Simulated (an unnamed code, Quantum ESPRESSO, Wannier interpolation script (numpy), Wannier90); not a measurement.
# CrO2: intrinsic Hall effects, part 3 of 3

How large a transverse current does the Berry curvature of CrO2 drive, and how does it follow the filling?

Quantum ESPRESSO and Wannier90; PBE, plane waves, spinors with spin–orbit coupling; Wannier interpolation.

So far. Step 2 (SCF on spinors): The run ends ferromagnetic, in the typed pattern.

### 9. Sums over the zone

Level of this step: Wannier interpolation of PBE plane-wave DFT on spinors with spin-orbit coupling, PseudoDojo norm-conserving fully relativistic potentials; rigid bands, intrinsic parts; majority spin along the axis (Wannier interpolation script (numpy)).

The Berry curvature peaks sharply where spin–orbit coupling splits states near the Fermi energy, so the sum is repeated on finer meshes, and a temperature smooths the occupation step.

A script takes Wannier90's subspace and gauge as they are, with no iterations of its own, and reads the exact spin matrices. Pairs of states closer than 0.02 eV are damped in the spin and orbital sums (the key broadening serves the optics alone). Meshes are rounded to multiples of the Wannier mesh, and the results are averaged over the point group, which imposes its zeros and equalities. Vectors are given as (σ_yz, σ_zx, σ_xy). The axis is that of the majority spin, which the programs print as a positive magnetization (up less down electrons); the magnetic moment of electrons points against their spin, so papers that count along it give the other sign.

File berry.in:

```
seed = w
model = wannier90
reduce_mesh = true
fermi_energy = 10.85599
temperature = 300
threads = 8
electrons = 36
moments = -0.000 -0.000 1.752  -0.000 0.000 1.752  0.000 0.000 -0.081  -0.000 0.000 -0.081  0.000 0.000 -0.081  -0.000 -0.000 -0.081
meshes = 24 24 32  48 48 64  75 75 100
outer_window = -9.13 36.06
frozen_window = -9.13 12.86
broadening = 0.05
plane = -0.5 -0.5 -0.0  1 0 0  0 1 0
plane_points = 61
node_window = 0.2
node_mesh = 10
```

Started as:

```sh
> python berry.py berry.in
```

What it wrote:

```text
Wannier interpolation of Berry-phase quantities

 bands 86, functions 56, k-points 36 (3 3 4), neighbours 6
 states in the outer window: 80 to 85; frozen: 40 to 44
 subspace: Omega_I = 28.6417 A^2 [...]; least singular value of the projections 2.45e-01; [...]; share on the trial orbitals 0.9933
 total spread 37.6412 A^2
   n      centre (A)                     spread (A^2)
   1    0.0000    0.0000    0.0000     1.9101
   2    0.0000    0.0000    0.0000     1.9925
   3    0.0000    0.0000    0.0000     0.5314
   4    0.0000    0.0000    0.0000     0.5650
   5    0.0000    0.0000    0.0000     0.5163
   6    0.0000    0.0000    0.0000     0.5357
[...]
sums are averaged over 16 operations of the point group (8 with time reversal)
 Fermi level of the model for 36 electrons at 300 K: 10.8378 eV (-18 meV from the typed one)
 model ready after 11 s

 anomalous Hall conductivity at the Fermi level (S/cm)
   mesh            T = 0: yz          zx          xy    |  T: yz          zx          xy       seconds   points summed
   24   24   32          0.0         0.0        17.6  |         0.0         0.0        23.2      20.3     18432
   48   48   64          0.0         0.0        18.8  |         0.0         0.0        25.0      16.1     14580
   75   75  100          0.0         0.0        19.8  |         0.0         0.0        26.1      48.1     42588
 mesh 24 24 32: spin Hall z:xy x:yz y:zx      -9.7      -0.5      -2.6; orbital    -524.7    -421.2    -386.0; Nernst   0.000   0.000   0.137
 mesh 48 48 64: spin Hall z:xy x:yz y:zx     -10.0      -0.5      -2.6; orbital    -517.8    -421.5    -391.7; Nernst   0.000   0.000   0.174
 mesh 75 75 100: spin Hall z:xy x:yz y:zx     -10.0      -0.5      -2.6; orbital    -521.1    -421.2    -396.2; Nernst   0.000   0.000   0.153
 largest part removed by the averaging on the shifted mesh 24 24 32 (noise of model and mesh): ahc 0, shc 0, ohc 0

 at the Fermi level, T = 300 K: states below 36.000, density of states 1.170 /eV a cell
 anomalous Nernst conductivity yz zx xy (A/(m K)):     0.000     0.000     0.153
 plasma energies xx yy zz (eV):    2.114    2.114    1.953
 spin moment of the model (muB):    0.000    0.000    3.999
 orbital moment about the atoms (muB):   0.0000   0.0000  -0.0671
 spin Hall conductivity ((hbar/e) S/cm); rows current, columns field
   x         0.0        0.0        0.0
             0.0        0.0       -0.5
             0.0        2.6        0.0
   y         0.0        0.0        0.5
             0.0        0.0        0.0
            -2.6        0.0        0.0
   z         0.0      -10.0        0.0
            10.0        0.0        0.0
             0.0        0.0        0.0
 orbital (atom-centred) Hall conductivity ((hbar/e) S/cm); rows current, columns field
   x         0.0        0.0        0.0
             0.0        0.0     -421.2
             0.0      396.2        0.0
   y         0.0        0.0      421.2
             0.0        0.0        0.0
          -396.2        0.0        0.0
   z         0.0     -521.1        0.0
           521.1        0.0        0.0
             0.0        0.0        0.0
[...]
curvature map on 61 x 61 points: largest |Omega| x y z (A^2)        0.0        0.0        0.1

 touching points of neighbouring bands within 0.2 eV: 15 found (7 s; the search isn't exhaustive)
    k (fractional)              lower band  E-EF (eV)  Chern number
  -0.3231  -0.3231  -0.3920       36       0.046 line or unresolved
   0.0256   0.5000   0.1264       35      -0.130 line or unresolved
   0.5000   0.0144   0.1252       35      -0.129 line or unresolved
   0.0419   0.5000  -0.1292       35      -0.135 line or unresolved
   0.5000   0.0649  -0.1332       35      -0.148 line or unresolved
   0.3209   0.3209  -0.3915       36       0.048 line or unresolved
  -0.5000  -0.5000   0.4084       36      -0.053 line or unresolved
   0.4957   0.4999  -0.4673       37       0.012 line or unresolved
  -0.4997   0.4985  -0.5000       35      -0.171 line or unresolved
  -0.3231  -0.3231   0.3920       36       0.046 line or unresolved
   0.5000   0.5000  -0.4084       36      -0.053 line or unresolved
   0.3231   0.3231   0.3920       36       0.046 line or unresolved
   0.0238  -0.0001   0.5000       35       0.049 line or unresolved
   0.3231  -0.3231  -0.3920       36       0.045 line or unresolved
  -0.3231   0.3231  -0.3920       36       0.045 line or unresolved

 done after 114 s
```

Elapsed: 1.9 min, on 8 threads of Arm Neoverse V2, shared host; peak memory 0.59 GiB.

The model follows the run's bands within 1.5 eV of the Fermi energy to 2.3 meV r.m.s. and 20 meV at worst, inside the 50 and 400 meV that were set as limits.

On the meshes from coarse to fine the Hall conductivity along the spin axis at 300 K reads 23, 25 and 26 S/cm. The value is small, and the last step changes it by about 1.

On the meshes from coarse to fine the spin Hall component z:xy at 300 K reads -10, -10 and -10 (hbar/e) S/cm. The value is small.

T = 300 K, mesh [75, 75, 100]. The anomalous Hall conductivity, xy by shift of the Fermi energy, zero at the neutral filling:

```csv
shift of the Fermi energy (eV),"anomalous Hall conductivity, xy (S/cm)"
-1.50,74.7
-1.25,-3.9
-1.00,-27.6
-0.75,-192
-0.50,701
-0.25,374
0.00,26.1
0.25,11.6
0.50,12.5
0.75,1.7
1.00,2.2
1.25,-23.3
1.50,-61.2
```

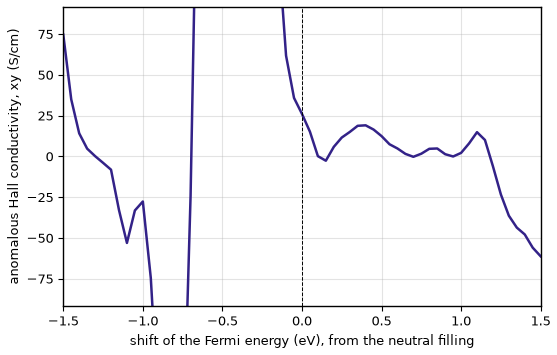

Anomalous Hall conductivity, xy against shift of the Fermi energy.

Bands and moments of 0 K. The anomalous Nernst conductivity, xy by T:

```csv
T (K),"anomalous Nernst conductivity, xy (A/(m K))"
50,-0.108
100,-0.009
150,0.035
200,0.068
300,0.153
400,0.282
500,0.446
```

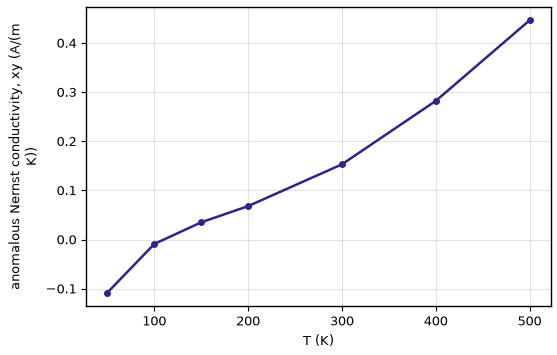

Anomalous Nernst conductivity, xy, plotted against T.

T = 300 K, mesh [75, 75, 100]. Spin Hall conductivity, z:xy against shift of the Fermi energy, zero at the neutral filling:

```csv
shift of the Fermi energy (eV),"spin Hall conductivity, z:xy ((hbar/e) S/cm)"
-1.50,14.2
-1.25,1.2
-1.00,2.2
-0.75,65.9
-0.50,-285
-0.25,-164
0.00,-10.00
0.25,-5.8
0.50,-4
0.75,-2.6
1.00,-0.3
1.25,-8.2
1.50,-11.8
```

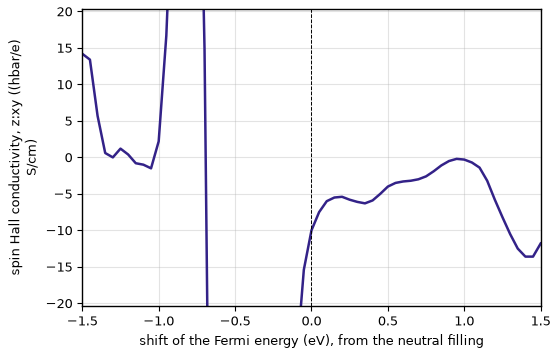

Spin Hall conductivity, z:xy, plotted against shift of the Fermi energy.

The orbital current is built from atom-centred L of all projected shells; its size, and at times its sign, hang on that choice and on the model.

T = 300 K, mesh [75, 75, 100]. The orbital Hall conductivity, z:xy by shift of the Fermi energy, zero at the neutral filling:

```csv
shift of the Fermi energy (eV),"orbital Hall conductivity, z:xy ((hbar/e) S/cm)"
-1.4,-2161
-1.2,-878
-1.0,-506
-0.8,-1197
-0.6,-927
-0.4,286
-0.2,-111
0.0,-521
0.2,-487
0.4,-366
0.6,-115
0.8,-275
1.0,-458
1.2,-231
1.4,-87.0
```

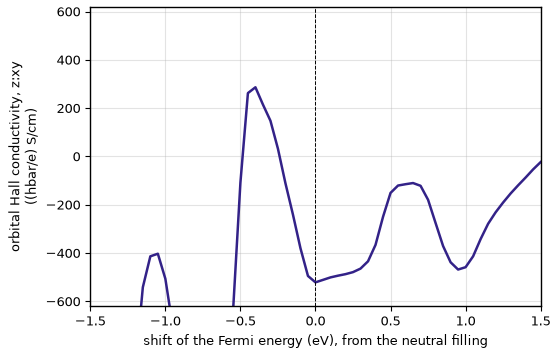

Orbital Hall conductivity, z:xy, plotted against shift of the Fermi energy.

Touching points found near the Fermi energy:

```csv
k1,k2,k3,lower band of the model,E - EF (eV),Chern number (0: line or unresolved)
-0.3231,-0.3231,-0.392,36,0.046,0
0.0256,0.5,0.1264,35,-0.13,0
0.5,0.0144,0.1252,35,-0.129,0
0.0419,0.5,-0.1292,35,-0.135,0
0.5,0.0649,-0.1332,35,-0.148,0
0.3209,0.3209,-0.3915,36,0.048,0
-0.5,-0.5,0.4084,36,-0.053,0
0.4957,0.4999,-0.4673,37,0.012,0
-0.4997,0.4985,-0.5,35,-0.171,0
-0.3231,-0.3231,0.392,36,0.046,0
0.5,0.5,-0.4084,36,-0.053,0
0.3231,0.3231,0.392,36,0.046,0
0.0238,-1.00e-4,0.5,35,0.049,0
0.3231,-0.3231,-0.392,36,0.045,0
-0.3231,0.3231,-0.392,36,0.045,0
```

Lorentzian half width 0.05 eV; sound only where both levels lie in the frozen window. The interband conductivity by photon energy:

```csv
photon energy (eV),Re xx = Re yy (S/cm),Re zz (S/cm),Re xy (S/cm),Im xy (S/cm)
0.00,742,304,22,0
1.00,1767,2468,56,24
2.00,1292,364,1,5
3.00,4128,3445,-10,56
4.00,3853,5620,-33,-4
5.00,4205,3736,-7,-10
6.00,4942,5183,-3,-16
```

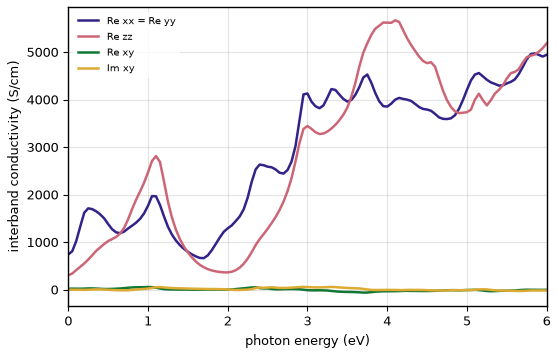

Interband conductivity against photon energy.

### 10. Spin Hall conductivity by postw90

postw90 gives one component by its own formula, as a check of size and sign.

File w.win:

```
(the same file with)
berry = true
berry_task = shc
shc_method = qiao
berry_kmesh = 18 18 24
shc_alpha = 1
shc_beta = 2
shc_gamma = 3
kubo_adpt_smr = false
kubo_smr_fixed_en_width = 0.1
fermi_energy_min = 9.8560
fermi_energy_max = 11.8560
fermi_energy_step = 0.1
```

Started as:

```sh
> OMP_NUM_THREADS=1 mpirun -n 8 postw90.x w > shc.out
```

What it wrote:

```text
[excerpt: banners, tables of k-points and intermediate centres left out]
                                    SYSTEM
                                    ------
                              Lattice Vectors (Ang)
                    a_1     4.421000   0.000000   0.000000
                    a_2     0.000000   4.421000   0.000000
                    a_3     0.000000   0.000000   2.917000
                   Unit Cell Volume:      57.01347  (Ang^3)
                        Reciprocal-Space Vectors (Ang^-1)
                    b_1     1.421214   0.000000   0.000000
                    b_2     0.000000   1.421214   0.000000
                    b_3     0.000000   0.000000   2.153989
 *----------------------------------------------------------------------------*
 |   Site       Fractional Coordinate          Cartesian Coordinate (Ang)     |
 +----------------------------------------------------------------------------+
 | cr   1   0.00000   0.00000   0.00000   |    0.00000   0.00000   0.00000    |
 | cr   2   0.50000   0.50000   0.50000   |    2.21050   2.21050   1.45850    |
 | o    1   0.30100   0.30100   0.00000   |    1.33072   1.33072   0.00000    |
 | o    2   0.19900   0.80100   0.50000   |    0.87978   3.54122   1.45850    |
 | o    3   0.69900   0.69900   0.00000   |    3.09028   3.09028   0.00000    |
 | o    4   0.80100   0.19900   0.50000   |    3.54122   0.87978   1.45850    |
 *----------------------------------------------------------------------------*
 *-------------------------------- POSTW90 -----------------------------------*
 |  Number of Wannier Functions               :                56             |
 |  Number of electrons per state             :                 1             |
 |  Scissor shift applied to conduction bands :             0.000             |
[... cut ...]
 +----------------------------------------------------------------------------+
 | Completeness relation is fully satisfied [Eq. (B1), PRB 56, 12847 (1997)]  |
 +----------------------------------------------------------------------------+
 |                  b_k Vectors (Ang^-1) and Weights (Ang^2)                  |
 |                  ----------------------------------------                  |
 |            No.         b_k(x)      b_k(y)      b_k(z)        w_b           |
 |            ---        --------------------------------     --------        |
 +----------------------------------------------------------------------------+
 |                           b_k Directions (Ang^-1)                          |
 |                           -----------------------                          |
 |            No.           x           y           z                         |
 |            ---        --------------------------------                     |
 +----------------------------------------------------------------------------+
 Reading restart information from file w.chk :
 written on   at 01:02:29 ... done
 Reading overlaps from w.mmn in get_AA_R
 Reading spin matrices from w.spn in get_SS_R : Created
 Reading spin matrices from w.spn in get_SHC_R : Created
 Reading overlaps from w.mmn in get_SHC_R
 Properties calculated in module  b e r r y
   * Spin Hall Conductivity
     Qiao's SHC (Phys.Rev.B 98.214402)
     Fermi energy scan
 Calculation started
   k-points       wall      diff
 Interpolation grid: 18 18 24
 Using fixed smearing
       fixed smearing width    0.100 eV
 Output data files related to Spin Hall conductivity:
   * w-shc-fermiscan.dat
 All done: postw90 exiting
[key lines of the parts left out:]
|  Fermi energy     :      21 steps from    9.856 to   11.856 eV             |
```

T = 0 K, mesh [18, 18, 24]. The spin Hall conductivity, z:xy by shift of the Fermi energy, zero at the Fermi energy typed for the model:

```csv
shift of the Fermi energy (eV),"spin Hall conductivity, z:xy ((hbar/e) S/cm)"
-1.000,-0.8
-0.900,8.9
-0.800,3.7
-0.700,-32.5
-0.600,-68.3
-0.500,-107
-0.400,-101
-0.300,-111
-0.200,-45.8
-0.100,-15.1
0.000,-6.2
0.100,-3
0.200,-4.1
0.300,-3
0.400,-2.4
0.500,-1.6
0.600,-1.7
0.700,-1.1
0.800,0.7
0.900,1.2
1.000,1.3
```

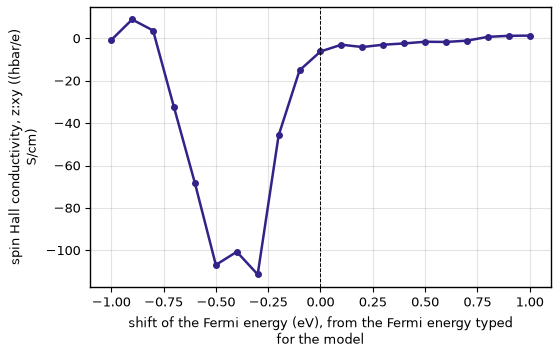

Spin Hall conductivity, z:xy against shift of the Fermi energy.

The scan is centred on the Fermi energy typed for the model. At zero temperature and on this coarse mesh it is a rough check: at zero shift it gives -6.2, and the dense sum at 300 K gave -10 for this component. The two also damp close pairs of states differently (0.1 and 0.02 eV), which matters where spin–orbit splittings are that small.

### 11. What came out

| Property | Result |
| --- | --- |
| state | ferromagnetic |
| anomalous Hall conductivity at 300 K (yz, zx, xy) | 0, 0, 26 S/cm |
| anomalous Nernst conductivity at 300 K (yz, zx, xy) | 0, 0, 0.15 A/(m K) |
| spin Hall conductivity z:xy (spin:current,field) at 300 K | -10 (hbar/e) S/cm |
| Wannier functions | 56, miss along the path 2.3 meV r.m.s. near the Fermi energy |

In words: At 300 K the intrinsic Hall conductivity along the spin axis is 26 S/cm. The spin Hall conductivity z:xy is -10 (hbar/e) S/cm, a small value. Within ±1.0 eV this spin Hall component is largest in size, about -285, with the Fermi energy shifted by -0.50 eV, and it changes sign in that range; away from zero shift the mesh wasn't checked. A shift of the Fermi energy by ±0.1 eV moves the largest component between 0.2 and 61.8 S/cm, so doping, disorder or another functional can change it much. The Nernst value follows the slope of the Hall curve: the Mott formula on that slope gives 0.15 A/(m K) against 0.15 from the full integral. The curvature on the map reaches about 0.14 Å². In the results only the spin Hall component with the spin along the moments is given; where spin–orbit splittings are small, it also hangs on the damping of close pairs (0.02 eV here). Only the intrinsic part is computed; wherever there are carriers, scattering adds side-jump and skew parts of either sign. The typed magnetic state was kept; it was not shown to be the lowest, and a real sample may order otherwise. Without a Hubbard U, semilocal functionals describe the d shells of such compounds poorly.

[Logs and program files are shortened in this print: banners, set-up blocks, solver, clock and traceback lines can be left out without a mark of their own.]

[Logs are printed without paths, hosts, clocks, repeated set-up lines and the standing remarks that a program may print on its own settings, such as how far it seeks lower states.]

[Hosts, paths, dates, database ids (printed as entryN), source tags and the programs' standing remarks are cut or masked in the printed files.]

[Where a cell is said to come from a database of computed structures, the database is the Materials Project.]

[Lattice constants of own cells that a recipe calls measured were typed without a cited source.]

[This study's Quantum ESPRESSO runs used version 7.5.]
